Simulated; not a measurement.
# Run report: LiCuO₂, single-point calculation

- system: LiCuO₂ (C2/m, 4 atoms in the cell)
- method: DFT PBE+U, scalar-relativistic, plane waves, PAW, Ueff = 4 eV on Cu d, spin-polarised

The structure derives from a Materials Project entry. It belongs to a series of runs on one base structure; here: coarse mesh, to find the state of the open shells. Figures and captions count atoms from 1; the log counts them from 0 in places.

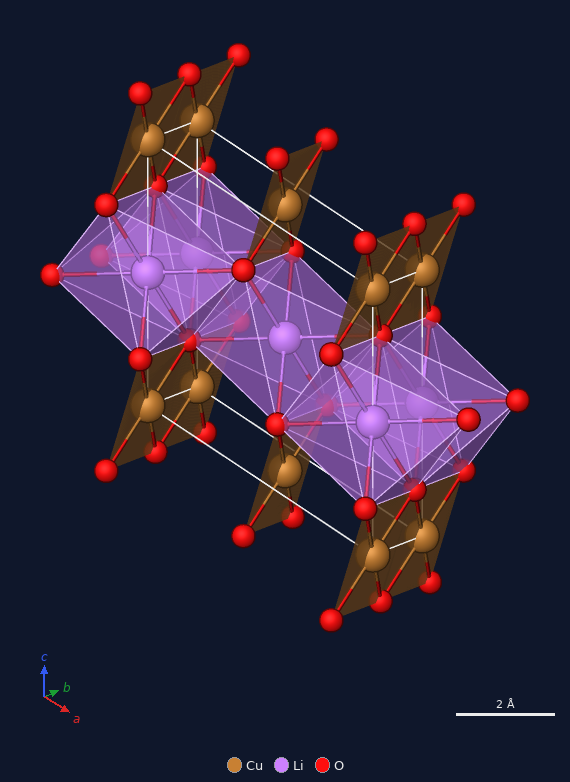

**Figure 1.** The input geometry (polyhedral view of the cell 2 times as large as that of the calculation, set on its symmetry axes, seen slightly off an axis; polyhedra are completed across the faces of the cell). An atom can appear more than once, as a periodic image.

## Summary

| quantity | value |
| --- | --- |
| outcome | converged |
| space group (tolerance 0.01 Å) | C2/m (12) |
| electrons treated | 34 |
| free energy | −7963.0603 eV |
| Fermi energy | 7.812 eV |
| gap on the k-point mesh | 0.75 eV |
| net moment of the cell | 0.00 μB |
| integrated absolute moment | 0.00 μB |
| pressure | 7.32 GPa |
| largest force (length of the vector) | 0.498 eV/Å |
| hardware | 4 threads of Arm Neoverse V2, 24 GiB of memory available, shared host |
| wall time | 2.5 s (CPU time 8.8 s) |
| peak memory | 0.37 GiB |

## Notes

Warnings of the run: some starting moments were not kept.

## The input
```yaml
crystal:
  lattice:
    - [2.8529077763, -1.3485727449, 0.0]
    - [2.8529077763, 1.3485727449, 0.0]
    - [-2.7086224792, 0.0, 4.8004944644]
  atoms:
    - { symbol: Cu, position: [0.0, 0.0, 0.0], spin: 2.0 }
    - { symbol: Li, position: [0.0, 0.0, 0.5] }
    - { symbol: O, position: [0.42472295, 0.42472295, 0.7478558] }
    - { symbol: O, position: [0.57527705, 0.57527705, 0.2521442] }
basis:
  ecutwfc: 420
  ecutrho_ratio: 4
kpoints:
  mp_grid: { grid: [6, 6, 3] }
hamiltonian:
  xc: pbe
  hubbard: { sites: [{ species: Cu, l: d, u_eff: 4.0 }] }
scf:
  occupations: { method: gaussian, width: 0.05 }
output:
  forces: true
  stress: true
  eigenvalues: true
  populations: true
  hubbard: { sites: [{ species: Cu, l: d }] }
magnetization:
  spin_polarized: true
```

Launch command:
```bash
dft run input.yaml --threads 4 --pin off --max-ram 9216MiB --backend cpu --events-out ev --progress --plain --runs-dir out
```

## Log
```
Cu: projections on atomic orbitals take those of the free atom [Ne] 3s2 3p6 3d10 4s1, of charge +0.00 (hamiltonian.pseudopotentials.projection_atoms); the dataset's partial waves leave at most 2.0e-6 of an orbital's norm unspanned inside its sphere
Li: projections on atomic orbitals take those of the free atom 1s2 2s1, of charge +0.00 (hamiltonian.pseudopotentials.projection_atoms); the dataset's partial waves leave at most 8.9e-11 of an orbital's norm unspanned inside its sphere
O: projections on atomic orbitals take those of the free atom [He] 2s2 2p4, of charge +0.00 (hamiltonian.pseudopotentials.projection_atoms); the dataset's partial waves leave at most 1.9e-8 of an orbital's norm unspanned inside its sphere
Engine: dft, aarch64-unknown-linux-gnu
Pseudopotentials: kind: paw
Pseudopotential: Cu, paw, valence charge 19, recommended cutoff 420 eV (normal), Cu.paw
Pseudopotential: Li, paw, valence charge 3, recommended cutoff 420 eV (normal), Li.paw
Pseudopotential: O, paw, valence charge 6, recommended cutoff 420 eV (normal), O.paw
Functional definition: PBE
  parameter kappa = 0.804
  parameter beta = 0.06672455060314922
  exchange = pbe_x(kappa = kappa, mu = beta*pi^2/3)
  correlation = pbe_c(beta = beta)
Crystal: 4 atoms, lattice volume = 36.938 Å³
Basis set: ecut = 420 eV, 733 PW (Γ), exchange–correlation on 48×48×80 points (8 copies of the dense FFT grid, shifted against one another)
Bands: 22, of which v1, the nominal top of the filled ones, is band 17 counted from 1 (16 counted from 0)
Symmetry: 4 space group operations
Space group: C2/m (ITA 12), of the structure as read, at distance tolerance 3.3e-5 Å
Magnetic group: BNS 12.58 (UNI 65), of the structure as read, at distance tolerance 3.3e-5 Å
k-points: 34 of 108
Non-local potential: Cu, projectors of the file, l = 0: 3, l = 1: 2, l = 2: 3, l = 3: 1
Non-local potential: Li, projectors of the file, l = 0: 3, l = 1: 2, l = 2: 1
Non-local potential: O, projectors of the file, l = 0: 2, l = 1: 2, l = 2: 1
PAW form: soft (Blöchl's): semilocal exchange-correlation on the pseudo side does not see the compensation charge
PAW one-centre angular grid: Cu, 590 points (default); XC on 64 Gauss nodes
PAW one-centre angular grid: Li, 110 points (default); XC on 64 Gauss nodes
PAW one-centre angular grid: O, 110 points (default); XC on 64 Gauss nodes
Initial density: superposition of atomic densities (chi_scale 0.1, normalization cell, long waves kept (reshape's long-wave potential 0.19 eV rms))
Starting moments: Σ|m| = 2 μB on 1 of 4 sites
Initial wavefunctions: pseudopotential atomic-orbital guess
Functional: x = pbe(κ = 0.804, μ = 0.2195149727645171), c = pbe(β = 0.06672455060314922)
SCF iter   1: F=—  HF=-7961.839866 eV  |F-HF|=—  |Δ(HF+E_count)|=         —  Δρ=1.81e-1 (↑1.10e-1 ↓1.81e-1)  dr2=1.82e0  dr2_m=6.78e0  M=0.074 μB ∫|m|=0.385 μB  β_m=0.30  ethr=3.10e-3  ⟨swp⟩=5.3  Hψ=5775  notcnv=0
preconditioner: auto → Resta (q_TF=auto, 2.691 Å⁻¹)  ε∞=5.1  [insulator: Δε(μ)=0.109 eV  Ē_g=14.756 eV  σ=0.050 eV  W_gap=0.59  n_scr=18 (ndim 8)  ℏωp=29.9 eV  f_vac=0.000  D(μ)=0.31/eV (n_scr^D=0)  ε∞_Penn≈5.1]
spin=Collinear: Resta preconditioning applied to the charge; magnetization (m = ρ↑ − ρ↓) channel mixes plain (no charge-response kernel on spin).
SCF iter   2: F=—  HF=-7962.172017 eV  |F-HF|=—  |Δ(HF+E_count)|=   3.32e-1  Δρ=1.14e-1 (↑1.14e-1 ↓9.43e-2)  dr2=4.25e-1  dr2_m=3.44e0  M=0.005 μB ∫|m|=0.428 μB  β_m=0.30  ethr=3.10e-3  ⟨swp⟩=2.0  Hψ=2869  notcnv=0  defer=64
SCF iter   3: F=—  HF=-7962.548416 eV  |F-HF|=—  |Δ(HF+E_count)|=   3.76e-1  Δρ=7.88e-2 (↑7.88e-2 ↓7.38e-2)  dr2=1.76e-1  dr2_m=1.85e0  M=0.000 μB ∫|m|=0.367 μB  β_m=0.30  ethr=1.25e-3  ⟨swp⟩=2.3  Hψ=2662  notcnv=0  defer=66
SCF iter   4: F=—  HF=-7962.866387 eV  |F-HF|=—  |Δ(HF+E_count)|=   3.18e-1  Δρ=5.68e-2 (↑5.68e-2 ↓5.05e-2)  dr2=1.77e-2  dr2_m=9.72e-1  M=0.000 μB ∫|m|=0.327 μB  β_m=0.30  ethr=5.17e-4  ⟨swp⟩=2.5  Hψ=3087  notcnv=0  defer=66
SCF iter   5: F=—  HF=-7962.948276 eV  |F-HF|=—  |Δ(HF+E_count)|=   8.19e-2  Δρ=4.62e-2 (↑4.62e-2 ↓3.34e-2)  dr2=5.21e-2  dr2_m=5.34e-1  M=0.000 μB ∫|m|=0.285 μB  β_m=0.30  ethr=5.22e-5  ⟨swp⟩=2.1  Hψ=3051  notcnv=0  defer=67
SCF iter   6: F=—  HF=-7962.990896 eV  |F-HF|=—  |Δ(HF+E_count)|=   4.26e-2  Δρ=3.38e-2 (↑2.60e-2 ↓3.38e-2)  dr2=1.56e-2  dr2_m=3.01e-1  M=0.000 μB ∫|m|=0.244 μB  β_m=0.30  ethr=5.22e-5  ⟨swp⟩=2.2  Hψ=2465  notcnv=0  defer=67
SCF iter   7: F=—  HF=-7963.016629 eV  |F-HF|=—  |Δ(HF+E_count)|=   2.57e-2  Δρ=2.28e-2 (↑2.21e-2 ↓2.28e-2)  dr2=2.04e-4  dr2_m=1.71e-1  M=0.000 μB ∫|m|=0.214 μB  β_m=0.30  ethr=4.60e-5  ⟨swp⟩=1.6  Hψ=2262  notcnv=0  defer=66
Mixer restart at iter 7: flushing history
spin-set hold released at iteration 7 (site moments contracting): the magnetisation degrees of freedom join the quasi-Newton model from the next iteration; the mixer history was flushed
SCF iter   8: F=—  HF=-7963.032659 eV  |F-HF|=—  |Δ(HF+E_count)|=   1.60e-2  Δρ=1.75e-2 (↑1.67e-2 ↓1.75e-2)  dr2=1.75e-4  dr2_m=9.91e-2  M=0.000 μB ∫|m|=0.187 μB  β_m=0.65  ethr=5.99e-7  ⟨swp⟩=2.0  Hψ=2372  notcnv=0  defer=67
SCF iter   9: F=—  HF=-7963.057505 eV  |F-HF|=—  |Δ(HF+E_count)|=   2.48e-2  Δρ=2.75e-3 (↑2.75e-3 ↓1.26e-3)  dr2=8.24e-4  dr2_m=1.26e-3  M=0.000 μB ∫|m|=0.079 μB  β_m=0.82  ethr=5.16e-7  ⟨swp⟩=2.6  Hψ=2934  notcnv=0  defer=67
SCF iter  10: F=—  HF=-7963.061060 eV  |F-HF|=—  |Δ(HF+E_count)|=   3.55e-3  Δρ=4.20e-3 (↑1.89e-3 ↓4.20e-3)  dr2=8.70e-3  dr2_m=5.39e-4  M=0.000 μB ∫|m|=0.046 μB  β_m=0.65  ethr=5.16e-7  ⟨swp⟩=2.3  Hψ=3300  notcnv=0  defer=67  recentre
SCF iter  11: F=—  HF=-7963.059738 eV  |F-HF|=—  |Δ(HF+E_count)|=   1.32e-3  Δρ=1.33e-3 (↑1.33e-3 ↓5.52e-4)  dr2=2.35e-4  dr2_m=2.65e-4  M=0.000 μB ∫|m|=0.037 μB  β_m=0.82  ethr=5.16e-7  ⟨swp⟩=2.1  Hψ=2873  notcnv=0  defer=67
SCF iter  12: F=—  HF=-7963.060335 eV  |F-HF|=—  |Δ(HF+E_count)|=   5.98e-4  Δρ=1.67e-4 (↑5.82e-5 ↓1.67e-4)  dr2=1.37e-5  dr2_m=1.82e-6  M=0.000 μB ∫|m|=0.002 μB  β_m=0.89  ethr=5.16e-7  ⟨swp⟩=2.1  Hψ=2452  notcnv=0  defer=67
SCF iter  13: F=—  HF=-7963.060338 eV  |F-HF|=—  |Δ(HF+E_count)|=   2.50e-6  Δρ=8.51e-5 (↑8.51e-5 ↓5.60e-5)  dr2=3.84e-6  dr2_m=1.79e-7  M=0.000 μB ∫|m|=0.000 μB  β_m=0.79  ethr=4.03e-8  ⟨swp⟩=2.1  Hψ=2178  notcnv=0  defer=67
SCF iter  14: F=—  HF=-7963.060337 eV  |F-HF|=—  |Δ(HF+E_count)|=   1.19e-6  Δρ=1.60e-5 (↑1.41e-5 ↓1.60e-5)  dr2=1.33e-7  dr2_m=2.41e-8  M=0.000 μB ∫|m|=0.000 μB  β_m=0.89  ethr=1.13e-8  ⟨swp⟩=2.0  Hψ=2303  notcnv=0  defer=67
iter 15 did not close the SCF: its close was put off for a magnetic moment that had not settled (scf_convergence_deferred on its scf_iter line)
SCF iter  15: F=-7963.060337 eV  HF=-7963.060337 eV  |F-HF|=1.75e-8  |Δ(HF+E_count)|=   4.72e-8  Δρ=6.08e-6 (↑4.87e-6 ↓6.08e-6)  dr2=2.53e-8  dr2_m=2.31e-9  M=0.000 μB ∫|m|=0.000 μB  β_m=0.95  ethr=2.94e-10  ⟨swp⟩=8.2  Hψ=5689  notcnv=0
iter 16 did not close the SCF: its close was put off for a magnetic moment that had not settled (scf_convergence_deferred on its scf_iter line)
SCF iter  16: F=-7963.060337 eV  HF=-7963.060337 eV  |F-HF|=1.41e-9  |Δ(HF+E_count)|=   6.32e-9  Δρ=1.91e-6 (↑1.64e-6 ↓1.91e-6)  dr2=2.68e-9  dr2_m=1.77e-10  M=0.000 μB ∫|m|=0.000 μB  β_m=0.97  ethr=7.45e-11  ⟨swp⟩=2.0  Hψ=4557  notcnv=0
SCF iter  17: F=-7963.060337 eV  HF=-7963.060337 eV  |F-HF|=2.22e-9  |Δ(HF+E_count)|=  7.77e-10  Δρ=1.40e-6 (↑1.34e-6 ↓1.40e-6)  dr2=1.86e-9  dr2_m=2.96e-11  M=0.000 μB ∫|m|=0.000 μB  ethr=7.90e-12  ⟨swp⟩=1.0  Hψ=3198  notcnv=0
SCF 1 converged in 17 iterations: F = -7963.060337 eV  dr2 = 1.86e-9
  greatest PAW one-centre occupation: 1.000 electrons in one spin orbital (limit 2), on the Cu atom at site 0 (counted from 0), in its partial waves of l = 0
```

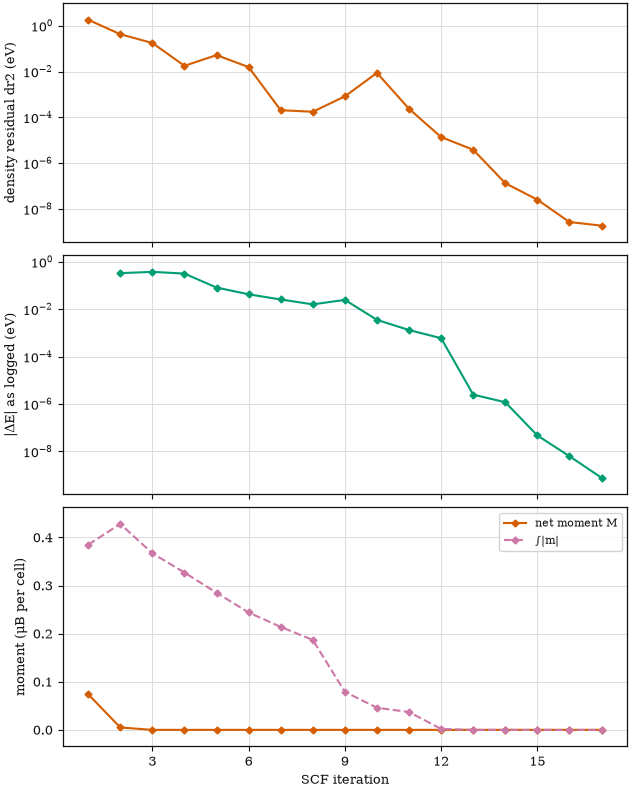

**Figure 2.** Convergence of the self-consistent field: density residual dr2, size of the energy change and magnetic moment against the SCF iteration. The residual falls unevenly and jumps up by a factor of two or more 3 times on the way down. The net moment stays at 0.0 μB per cell, and ∫|m| falls to zero.

```
WARN: the starting moments were not kept: the SCF closed with an absolute magnetisation of 8.5e-6 μB, where they sum to 2 μB in size (1 site). That is at most 0.1 of that sum. Measured as dr2_m measures the in/out step, that magnetisation stands 3.7e-11 eV from none, at or under the dr2_threshold of 1.0e-7 eV: it is no larger than a step whose dr2_m would equal this threshold. The system may hold no moment; this SCF shows only that its start led to no more than that. To try another start: raise the starting moments (crystal.atoms[].spin, magnetization.per_species, magnetization.initial_magnetization, or on a non-collinear deck that types none of these the spinor_matrix: blocks that start its atoms; where the total moment is fixed, keep their sum and leave initial_magnetization as it is; typed ones take the place of any that the run laid by itself, positive ones on a crystal's lanthanoids without a Hubbard term where scf.initial_density.shell_occupations: [] is typed) or, if the notice of its spin-set hold's release reads "site moments contracting" or "site moments show no strong build", lengthen the hold (scf.mixing.spin_hold: { on: { confirm: 4 } }). Each may lead to a state that holds a moment. A second SCF, from the converged charge density, with the starting moments and any scf.initial_density.shell_occupations laid on it anew, would have followed, and was not run: the deck does not ask for one (magnetization.retry_lost_moments is false, the default). To let it run, set magnetization.retry_lost_moments: true and run the deck again, where that key's refused combinations let it; where memory then withholds it, that run's warning says so.
SCF converged after 17 iterations
Magnetization: 0.0000 μB (17.0000 up, 17.0000 down)
Absolute magnetization: 0.0000 μB (∫|ρ↑−ρ↓|, with the PAW one-centre terms)
Spin contamination: 0.0000 ħ² per cell (⟨S²⟩ above its minimum at these occupations)
Per-site moments (μB) at R_I (Å): [(2.565738480540111e-7, 0.7547727118869959), (2.7001658449528947e-8, 0.8698027883894776), (4.7038332700691926e-8, 0.754772711886996), (4.703833266758034e-8, 0.7547727118869959)]
Free energy (F): -7963.060337 eV
Harris-Foulkes:  -7963.060337 eV  (|F-HF|=2.22e-9)
Internal energy: -7963.060337 eV  (E = F + TS)
E sigma→0 (E₀):  -7963.060337 eV
Fermi energy:    7.811654 eV
--- Per-component energies (eV) ---
  E_band       = -612.535552
  E_kinetic    = 669.424905
  E_local      = -6338.490708  (includes V_loc(G=0)·N_el)
  E_nonlocal   = 444.967774
  E_hartree    = 2731.738875
  E_xc         = -248.388551
  E_vxc        = -318.390380  (∫ρ·V_xc dr)
  E_hubbard    = 1.029527  (on-site DFT+U / exact-exchange correction)
  E_vhub       = -16.414709  (the Hubbard potential's part of the band-sum identity)
  E_paw        = -1989.984243  (= ΣΔE_a)
  E_vpaw       = -517.111790  (= ΣTr[D̂ρ^β])
  E_aug_tail   = 0.004922  (compensation charges beyond the density's cutoff)
  E_ewald      = -3233.362836
  E_smearing   = -0.000000  (= −TS)
  E_closure    = -0.000000  (closes the sum)
  Σ components = -7963.060337   (vs F -7963.060337, Δ=0.00e0)
--- Forces (eV/Å), atoms counted from 1 ---
  atom   1  Cu     0.00000000     0.00000000     0.00000000
  atom   2  Li     0.00000000     0.00000000     0.00000000
  atom   3  O      0.04916503     0.00000000    -0.49534892
  atom   4  O     -0.04916503     0.00000000     0.49534892
  max |Σ_I F_I| component: 6.94e-18 eV/Å
--- Stress (GPa, compression-positive) ---
        3.959234       0.000000      -1.113291
        0.000000       9.956516       0.000000
       -1.113291       0.000000       8.048869
  P = ⅓ Tr σ = 7.3215 GPa (73.215 kbar)
--- Band table (eV; the first three rows and the last of 68) ---
  k-point 0 ↑: bands = ["-104.9590", "-62.6617", "-62.6454", "-61.5884", "-35.6315", "-10.9470", "-9.4131", "0.5001", "2.1161", "2.8199", "3.3950", "3.5845", "4.7208", "6.1897", "6.3848", "6.8538", "7.4227", "9.4236", "12.8170", "15.9807", "20.7549", "22.7313"]
  k-point 1 ↑: bands = ["-104.9589", "-62.6617", "-62.6454", "-61.5884", "-35.6310", "-10.7659", "-9.6771", "0.9371", "2.1474", "2.8222", "3.4393", "3.5845", "4.8081", "5.8278", "6.2441", "6.2860", "7.4354", "9.5591", "13.4698", "16.0515", "21.1568", "22.8338"]
  k-point 2 ↑: bands = ["-104.9580", "-62.6705", "-62.6444", "-61.5885", "-35.6234", "-10.6493", "-9.3872", "0.9311", "2.1516", "2.8829", "3.1807", "3.2626", "4.5047", "5.6724", "6.3844", "6.6748", "7.1133", "8.9283", "13.7840", "17.1768", "20.1317", "21.6355"]
  k-point 33 ↓: bands = ["-104.9595", "-62.6625", "-62.6453", "-61.5936", "-35.6187", "-10.5187", "-9.1940", "0.7356", "1.9997", "2.0407", "3.1558", "3.8294", "3.8973", "5.6882", "6.0425", "6.0795", "6.9232", "9.3124", "14.7078", "17.3605", "20.0528", "20.8381"]
Occupation matrices written to [file]
--- Löwdin populations: 4 sites ---
  site symbol       q [e]    m [muB]
     0     Cu     17.7942     0.0000
     1     Li      2.2823    -0.0000
     2      O      6.8659    -0.0000
     3      O      6.8659    -0.0000
  spilling = 0.005637 (of n_electrons = 34.000000)
--- Occupation matrices: 1 shell (run DFT+U table (all-electron-ortho-atomic); ε = 8.68e-4) ---
  Cu0 d_3D: site group C2h (2/m)
  Cu0 d_3D up     Tr n = 4.6184  λ = 0.648 0.979 0.996 0.997 0.998  [yz 0.95 Bg(1.00) | x2-y2 0.78 Ag(1.00) | 3× xy 0.32 Ag(0.67)]
  Cu0 d_3D dn     Tr n = 4.6184  λ = 0.648 0.979 0.996 0.997 0.998  [yz 0.95 Bg(1.00) | x2-y2 0.78 Ag(1.00) | 3× xy 0.32 Ag(0.67)]
  Tr n, λ and their labels are of the run-group-symmetrised matrices; stabiliser: 8 of 8 elements of G0×{1,Θ} (closed), max defect 8.8e-6 at τ = 1.8e-4
```

## File populations.tsv
```
# site	symbol	l	j	q_up	q_dn
# orbitals = lowdin
# n_electrons = 34.000000
# spilling = 0.005637
# projection_atom_Cu: [Ne] 3s2 3p6 3d10 4s1
# projection_atom_Li: 1s2 2s1
# projection_atom_O: [He] 2s2 2p4
0	Cu	0_3S	-	0.996999	0.996999
0	Cu	0_4S	-	0.274164	0.274164
0	Cu	1_3P	-	2.998944	2.998944
0	Cu	2_3D	-	4.627005	4.627005
1	Li	0_1S	-	0.980525	0.980525
1	Li	0_2S	-	0.160636	0.160636
2	O	0_2S	-	0.912961	0.912961
2	O	1_2P	-	2.519986	2.519986
3	O	0_2S	-	0.912961	0.912961
3	O	1_2P	-	2.519986	2.519986
```

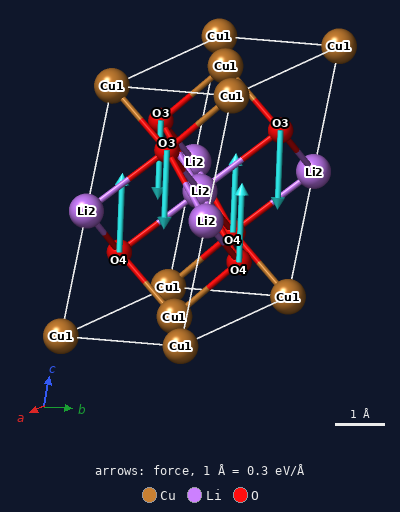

**Figure 3.** Forces on the atoms as teal arrows (ball-and-stick view of the cell 2 times as large as that of the calculation, set on its symmetry axes, seen slightly off an axis; atoms are numbered from 1 in the order of the input). The largest act on O3, O4 (0.50 eV/Å). The geometry is not a stationary point of this energy.

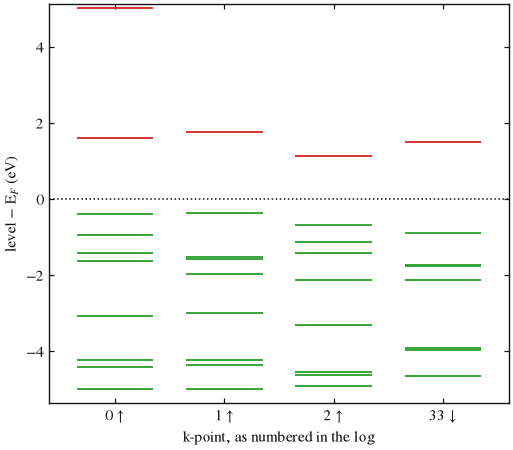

**Figure 4.** Kohn–Sham levels near the Fermi level (dotted) at the few k-points that the log prints; levels within 0.02 eV of each other stand side by side. Among these points the highest filled and lowest empty levels are 1.49 eV apart; the gap on the full mesh, 0.75 eV, has an edge at a point that isn't printed.
